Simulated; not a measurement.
NbIr: field-gradient calculation

The run: field-gradient calculation of NbIr (2 atoms in the cell). Method and program: DFT, PBE, PAW with the program's default frozen-core files, scalar-relativistic, no spin polarisation.

The structure derives from an entry of the Crystallography Open Database. Its volume is 0.96 times that of the source entry. It belongs to a series of runs on one base structure; here: volume scaled by 0.96, PAW files.

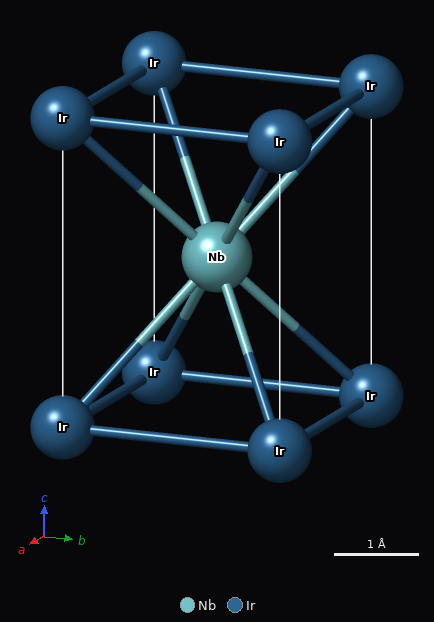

*The structure (ball-and-stick view of the cell of the calculation, seen slightly off an axis).*

Near neighbours in the crystal (not all of them lie inside the picture): Nb has 8 Ir at 2.75 Å and 4 Nb at 2.81 Å; Ir has 4 Ir at 2.81 Å and 8 Nb at 2.75 Å.

**Input**
```yaml
crystal:
  lattice:
    - [2.8095087951, 0.0, 0.0]
    - [0.0, 2.8095087951, 0.0]
    - [0.0, 0.0, 3.8107908973]
  atoms:
    - { symbol: Nb, position: [0.5, 0.5, 0.5] }
    - { symbol: Ir, position: [0.0, 0.0, 0.0] }
kpoints:
  mp_grid: { grid: [14, 14, 11] }
scf:
  occupations: { method: fermi_dirac, width: 0.08 }
hamiltonian:
  xc: pbe
  pseudopotentials: { kind: paw }
output:
  forces: true
  stress: true
  eigenvalues: true
  efg: { contact_densities: true }
```

Machine: 1 thread of an x86-64 CPU, shared host.

**The program's output**
```
Nb, Ir: output.efg is read without spin–orbit coupling, which moves field gradients at and beside such atoms by some per cent and up to a factor of two; PAW files take it under magnetization.noncollinear and magnetization.spin_orbit
Engine: dft, x86_64-unknown-linux-gnu
Pseudopotentials: kind: paw
Pseudopotential: Nb, paw, valence charge 13, recommended cutoff 420 eV (normal), Nb.paw
Pseudopotential: Ir, paw, valence charge 17, recommended cutoff 420 eV (normal), Ir.paw
Functional definition: PBE
  parameter kappa = 0.804
  parameter beta = 0.06672455060314922
  exchange = pbe_x(kappa = kappa, mu = beta*pi^2/3)
  correlation = pbe_c(beta = beta)
Crystal: 2 atoms, lattice volume = 30.080 Å³
Basis set: ecut = 420 eV, 601 PW (Γ), exchange–correlation on 40×40×54 points (8 copies of the dense FFT grid, shifted against one another)
Bands: 19, of which v1, the nominal top of the filled ones, is band 15 counted from 1 (14 counted from 0)
Symmetry: 16 space group operations
Space group: P4/mmm (ITA 123), of the structure as read, at distance tolerance 3.1e-5 Å
k-points: 216 of 2156
Non-local potential: Nb, projectors of the file, l = 0: 3, l = 1: 2, l = 2: 2, l = 3: 1
Non-local potential: Ir, projectors of the file, l = 0: 3, l = 1: 2, l = 2: 2, l = 3: 1
PAW form: soft (Blöchl's): semilocal exchange-correlation on the pseudo side does not see the compensation charge
PAW one-centre angular grid: Nb, 590 points (default); XC on 64 Gauss nodes
PAW one-centre angular grid: Ir, 590 points (default); XC on 64 Gauss nodes
Initial density: superposition of atomic densities (neutral atoms: chi_scale 0, normalization atom), corrected by the library's trained network
Initial wavefunctions: pseudopotential atomic-orbital guess
Functional: x = pbe(κ = 0.804, μ = 0.2195149727645171), c = pbe(β = 0.06672455060314922)
SCF iter   1: F=—  HF=-16488.565627 eV  |F-HF|=—  |Δ(HF+E_count)|=         —  Δρ=5.49e-3  dr2=8.94e-3  ethr=1.77e-3  ⟨swp⟩=4.3  Hψ=16490  notcnv=0
preconditioner: auto → none  [metal: Δε(μ)=0.026 eV  Ē_g=6.011 eV  σ=0.080 eV  W_gap=0.08  n_scr=6 (ndim 8)  ℏωp=25.3 eV  f_vac=0.000  D(μ)=1.49/eV (n_scr^D=14)  sad-step TF]
SCF iter   2: F=—  HF=-16488.566108 eV  |F-HF|=—  |Δ(HF+E_count)|=   4.81e-4  Δρ=3.13e-3  dr2=3.04e-3  ethr=2.98e-5  ⟨swp⟩=2.1  Hψ=6498  notcnv=0
SCF iter   3: F=—  HF=-16488.565800 eV  |F-HF|=—  |Δ(HF+E_count)|=   3.08e-4  Δρ=2.94e-4  dr2=3.58e-5  ethr=1.01e-5  ⟨swp⟩=2.1  Hψ=5174  notcnv=0
SCF iter   4: F=—  HF=-16488.565778 eV  |F-HF|=—  |Δ(HF+E_count)|=   2.26e-5  Δρ=6.15e-5  dr2=1.34e-6  ethr=1.19e-7  ⟨swp⟩=2.2  Hψ=5497  notcnv=0
iter 5 did not close the SCF: its close was put off for the readings that it lacked (scf_convergence_deferred on its scf_iter line)
SCF iter   5: F=-16488.565777 eV  HF=-16488.565777 eV  |F-HF|=1.42e-8  |Δ(HF+E_count)|=   2.64e-7  Δρ=2.19e-5  dr2=6.04e-8  ethr=4.45e-9  ⟨swp⟩=2.2  Hψ=6421  notcnv=0
SCF iter   6: F=-16488.565777 eV  HF=-16488.565777 eV  |F-HF|=5.46e-11  |Δ(HF+E_count)|=   3.64e-8  Δρ=1.94e-6  dr2=4.62e-10  ethr=2.01e-10  ⟨swp⟩=2.1  Hψ=13610  notcnv=0
SCF 1 converged in 6 iterations: F = -16488.565777 eV  dr2 = 4.62e-10
  greatest PAW one-centre occupation: 1.000 electrons in one spin orbital (limit 2), on the Ir atom at site 1 (counted from 0), in its partial waves of l = 0
```

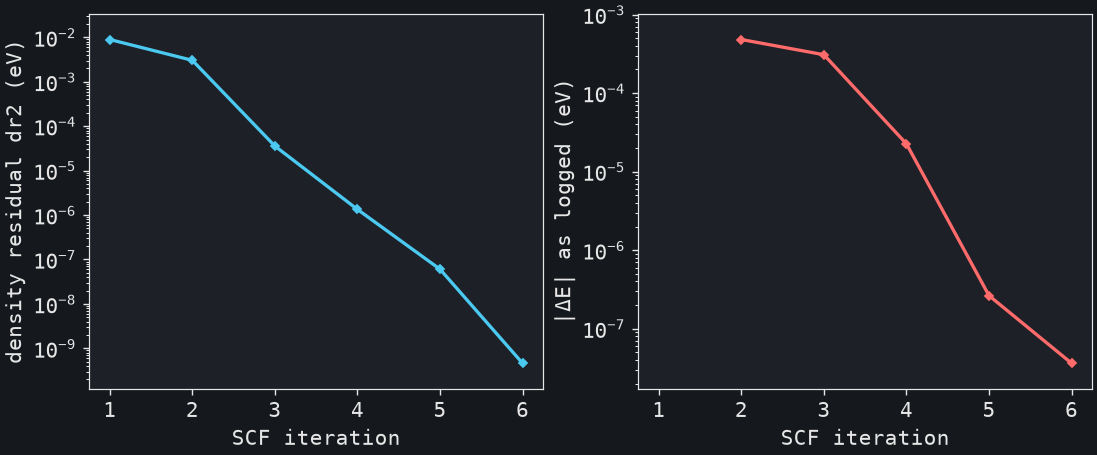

*Convergence of the self-consistent field: density residual dr2 and size of the energy change against the SCF iteration.*

The residual falls at every step.

```
SCF converged after 6 iterations
Free energy (F): -16488.565777 eV
Harris-Foulkes:  -16488.565777 eV  (|F-HF|=5.46e-11)
Internal energy: -16488.533510 eV  (E = F + TS)
E sigma→0 (E₀):  -16488.549644 eV
Entropy (-TS):   -0.032267 eV (-16.134 meV/atom)
Fermi energy:    22.937100 eV
--- Per-component energies (eV) ---
  E_band       = -129.302242
  E_kinetic    = 1023.259281
  E_local      = -1782.859914  (includes V_loc(G=0)·N_el)
  E_nonlocal   = 192.013190
  E_hartree    = 647.420540
  E_xc         = -446.207204
  E_vxc        = -516.661550  (∫ρ·V_xc dr)
  E_paw        = -12296.975615  (= ΣΔE_a)
  E_vpaw       = -339.895175  (= ΣTr[D̂ρ^β])
  E_aug_tail   = 0.000065  (compensation charges beyond the density's cutoff)
  E_ewald      = -3825.183854
  E_smearing   = -0.032267  (= −TS)
  E_closure    = 0.000000  (closes the sum)
  Σ components = -16488.565777   (vs F -16488.565777, Δ=0.00e0)
--- Forces (eV/Å), atoms counted from 1 ---
  atom   1  Nb    -0.00000000    -0.00000000     0.00000000
  atom   2  Ir    -0.00000000     0.00000000     0.00000000
  max |Σ_I F_I| component: 4.73e-30 eV/Å
--- Stress (GPa, compression-positive) ---
       19.175447       0.000000       0.000000
        0.000000      19.175447       0.000000
        0.000000       0.000000      20.525294
  P = ⅓ Tr σ = 19.6254 GPa (196.254 kbar)
--- PAW observables at the nuclei: V_zz in 10²¹ V/m², potentials from the cell's mean, atoms counted from 1 ---
  atom   1  Nb V_zz =    -1.734602   η = 0.0000   by run symmetry: allowed
            electrostatic potential = -6151.886708 V   contact ρ = 540926.347094 e/Å³
  atom   2  Ir V_zz =    +8.120588   η = 0.0000   by run symmetry: allowed
            electrostatic potential = -15794.260515 V   contact ρ = 11166244.103426 e/Å³
--- Band table (eV; the first three rows and the last of 216) ---
  k-point 0: bands = ["-69.1036", "-31.8423", "-26.0498", "-25.8569", "-25.8569", "-7.9619", "-7.3591", "-7.3591", "14.2110", "16.7045", "17.1125", "20.5479", "20.5479", "21.8945", "22.6684", "24.5286", "26.9769", "27.6240", "27.6897"]
  k-point 1: bands = ["-69.1036", "-31.8433", "-26.0479", "-25.8568", "-25.8568", "-7.9724", "-7.3600", "-7.3600", "14.3376", "16.7879", "17.1621", "20.6054", "20.6054", "21.7765", "22.6867", "24.3526", "26.6243", "27.4135", "27.4135"]
  k-point 2: bands = ["-69.1036", "-31.8458", "-26.0431", "-25.8565", "-25.8565", "-8.0004", "-7.3622", "-7.3622", "14.7013", "17.0284", "17.3056", "20.7716", "20.7716", "21.4564", "22.7369", "23.8061", "25.8142", "26.7476", "26.7476"]
  k-point 215: bands = ["-69.0760", "-31.5784", "-26.1231", "-26.1231", "-25.9914", "-8.3273", "-8.3273", "-7.8017", "18.0122", "18.9570", "19.2166", "19.2166", "20.8243", "20.8243", "21.7038", "24.5037", "25.5827", "29.2325", "30.0605"]
```

**Key numbers**

- outcome: converged
- space group (tolerance 0.01 Å): P4/mmm (123)
- electrons treated: 30
- free energy: −16488.5658 eV
- Fermi energy: 22.937 eV
- pressure: 19.63 GPa
- field gradient V_zz (10²¹ V/m²): Nb −1.73, Ir 8.12
- largest force (length of the vector): under 0.001 eV/Å
- wall time: 8.6 s
- peak memory: 0.58 GiB

**Remarks**

Warnings of the run: the field gradients leave out spin–orbit coupling. Spin–orbit coupling is left out, which matters for Ir. The cell is under a pressure of 19.6 GPa at this level, so it is not at its equilibrium volume.
